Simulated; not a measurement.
**Run report: C2H4OSi, single-point calculation**

C2H4OSi, computed with RKS PBE-D4/def2-TZVPP.

The geometry comes from this level: PBE0-D4/def2-TZVP.

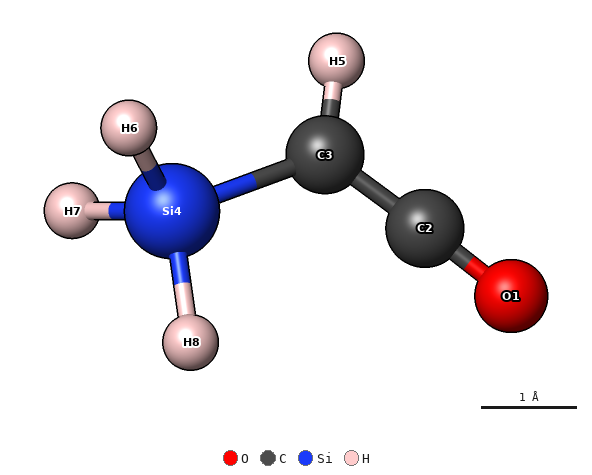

Fig. 1: The structure (ball-and-stick view, seen at a tilt; atoms are numbered from 1 in the order of the input).

### Input file
```yaml
crystal:
  periodic: [false, false, false]
  atoms:
    - {symbol: O, position_ang: [1.430130, -1.256302, 1.962832]}
    - {symbol: C, position_ang: [1.178959, -0.623041, 1.029717]}
    - {symbol: C, position_ang: [0.854937, 0.085650, -0.019683]}
    - {symbol: Si, position_ang: [-0.917759, 0.276015, -0.503632]}
    - {symbol: H, position_ang: [1.663908, 0.544509, -0.576556]}
    - {symbol: H, position_ang: [-1.315581, 1.707943, -0.493056]}
    - {symbol: H, position_ang: [-1.150047, -0.256830, -1.871442]}
    - {symbol: H, position_ang: [-1.744548, -0.477946, 0.471819]}
basis:
  gaussian: {orbitals: def2-TZVPP}
hamiltonian: {xc: pbe, dispersion: d4}
```

Hardware: 2 threads of Arm Neoverse V2, 23 GiB of memory available, shared host.

Launched with:
```bash
dft run in.yaml --threads 2 --pin off --events-out ev --progress --plain --max-ram 4352MiB
```

### Output
```
Functional definition: PBE
  name "PBE"
  cite "Perdew, Burke & Ernzerhof, Phys. Rev. Lett. 77, 3865 (1996) doi:10.1103/PhysRevLett.77.3865"
  parent pbe
  parameter kappa = 0.804
  parameter beta = 0.06672455060314922
  exchange = pbe_x(kappa = kappa, mu = beta*pi^2/3)
  correlation = pbe_c(beta = beta)
1035 factors; their error is unknown
mean field evaluation 1: about -12047.8921 eV, gradient 6.1e1 eV
mean field evaluation 2: about -12038.7909 eV, gradient 7.9e1 eV
mean field evaluation 4: about -12055.6221 eV, gradient 1.4e1 eV
mean field evaluation 8: about -12055.9863 eV, gradient 1.5e-1 eV
mean field evaluation 16: about -12055.9644 eV, gradient 2.5e-4 eV
mean field -12055.96440358 eV, -443.0485200054 hartree, gradient 3.4e-5 eV, S^2 0.000000; 0 other end points of the search recorded, 0 dependent functions left out
reference -12055.96444176 eV, -443.0485214085 hartree; 19, 19 occupied and 172, 172 virtual orbitals, 1035 factors
Total energy: -12056.10650508 eV, -443.0537421392 hartree
```

### Key numbers

- outcome: converged
- total energy: −12056.1065 eV
- mean-field energy: −12055.9644 eV
- dispersion energy: −0.1421 eV
- SCF solution under orbital rotations: stable
- wall time: 1.7 s (CPU time 3.1 s)
- peak memory: 0.19 GiB
